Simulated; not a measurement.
# Neighbours in LaPd₂Ge₂, shell by shell

LaPd₂Ge₂ in the tetragonal space group I4/mmm; a = 4.337 Å and c = 10.077 Å. Cell and atoms were relaxed with PBEsol.

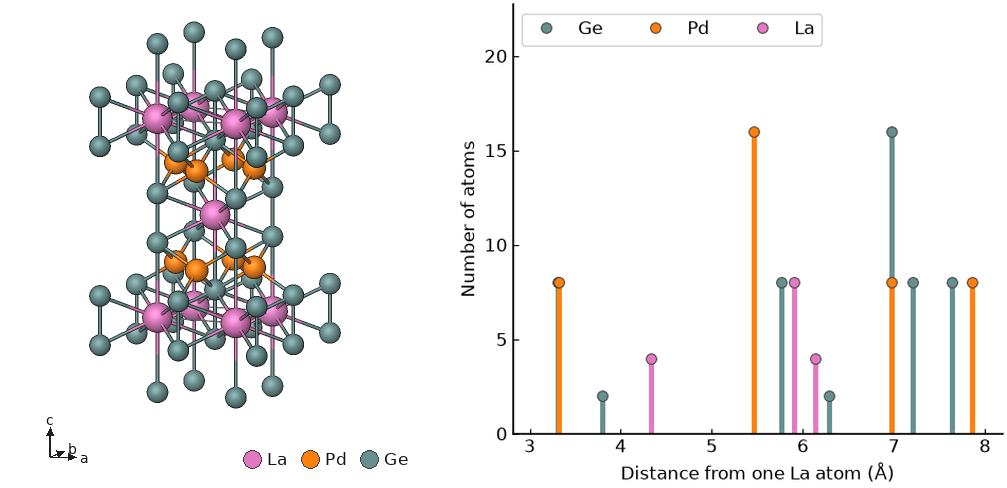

Counting outward from one La, the atoms come in shells: 8 Ge at 3.31 Å, 8 Pd at 3.32 Å, 2 Ge at 3.79 Å and 4 La at 4.34 Å. These are the distances at which a pair distribution function of the crystal peaks. The nearest other La atoms lie 4.34 Å away, 1.31 times as far as the first shell.

| distance (Å) | element | atoms |
| --- | --- | --- |
| 3.311 | Ge | 8 |
| 3.324 | Pd | 8 |
| 3.791 | Ge | 2 |
| 4.337 | La | 4 |
| 5.464 | Pd | 16 |
| 5.760 | Ge | 8 |
| 5.899 | La | 8 |
| 6.133 | La | 4 |
| 6.287 | Ge | 2 |
| 6.970 | Ge | 16 |
| 6.976 | Pd | 8 |
| 7.210 | Ge | 8 |
| 7.637 | Ge | 8 |
| 7.863 | Pd | 8 |

Run time: 83 s on 4 threads of Arm Neoverse V1, shared host (cell relaxation, PBEsol, LaGe2Pd2, 5 atoms, k-mesh 12×12×12, cutoff 420 eV).
